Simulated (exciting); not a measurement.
Consider KAsF6, space group R-3.

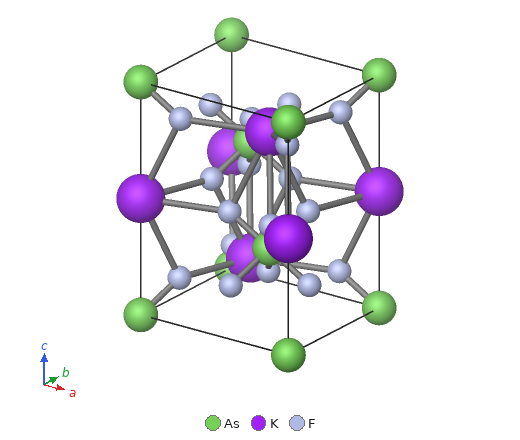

The structure (arsenic green, potassium purple, fluorine light blue). Bonds to atoms that aren't drawn are left out. Some periodic images of atoms are drawn too.

```xyz
8
Lattice="3.6740 2.1212 2.4247 -3.6740 2.1212 2.4247 0.0000 -4.2424 2.4247" Properties=species:S:1:pos:R:3 pbc="T T T"
As    0.0000    0.0000    0.0000
K     0.0000    0.0000    3.6370
F     2.5578   -1.2990    3.8448
F    -2.4039   -1.5657    3.8448
F    -0.1540    2.8647    3.8448
F    -2.5578    1.2990    3.4292
F     2.4039    1.5657    3.4292
F     0.1540   -2.8647    3.4292
```

Absorber: atom 2, with 6 F at 2.88 Å and 6 F at 2.98 Å (distorted cuboctahedral, site symmetry -3). Method: exciting, all-electron LAPW+lo, LDA, exchange and screened direct term (singlet BSE), 3×3×3 shifted k points, 44 conduction bands, |G+q| up to 3 bohr⁻¹, full RPA screening with nempty = 76, Lorentzian half width 0.45 eV.

Question: Predict the K K near-edge structure at this level.

Bound core exciton? Yes on this mesh: the first bright state (over 5 % of the brightest) lies at -0.94 eV from the Kohn–Sham onset and at -1.21 eV from the lowest bare transition of its own mesh; weaker or dark states reach down to -2.99 eV. Maxima (height): 2.2 eV (1.00), 5.1 eV (0.43), 8.1 eV (0.23) and 12.1 eV (0.14).

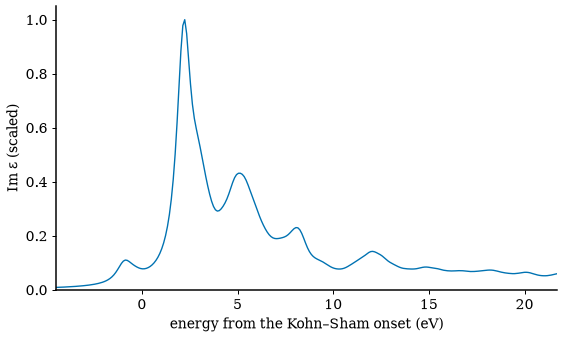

Energy from the Kohn–Sham onset, core level to the lowest empty state found on the meshes used; Im ε in relative units.

Binding energies aren't converged on 27 k points, and fine structure above the first lines is partly noise of the mesh. Exchange and the short-range direct term aren't converged in the kernel cutoff. The zero comes from the unshifted 3×3×3 ground-state mesh; it is exact only where the band minimum lies on that mesh. The Kohn–Sham onset, 3507 eV, is no photon energy (tabulated edge of the element: 3608.4 eV): the scale needs a rigid shift. No quasiparticle correction widens the gap or stretches the bands. Vibrations and energy-dependent lifetimes are left out. The structure is a published determination, not relaxed.

Wall times in the study that this comes from, which may hold more runs than are used here (exciting, LDA, LAPW, KAsF6, 8 atoms, k-mesh 3×3×3), all on 4 MPI ranks of Intel Xeon at 2.70GHz, shared host:

| run | empty bands | runs | wall time |
| --- | --- | --- | --- |
| SCF | – | 2 | 2.7 to 13 min each |
| core-level BSE | 44 | 1 | 34 min |

Each time is that of one step. Some steps read the files of earlier runs, which need not all be listed here.

[Banner, clock and machine lines of the logs are left out without a mark of their own.]

[Logs are printed without paths, hosts, clocks, repeated set-up lines and the standing remarks that a program may print on its own settings, such as how far it seeks lower states.]

[Hosts, paths, dates, database ids (printed as entryN), source tags and the programs' standing remarks are cut or masked in the printed files.]
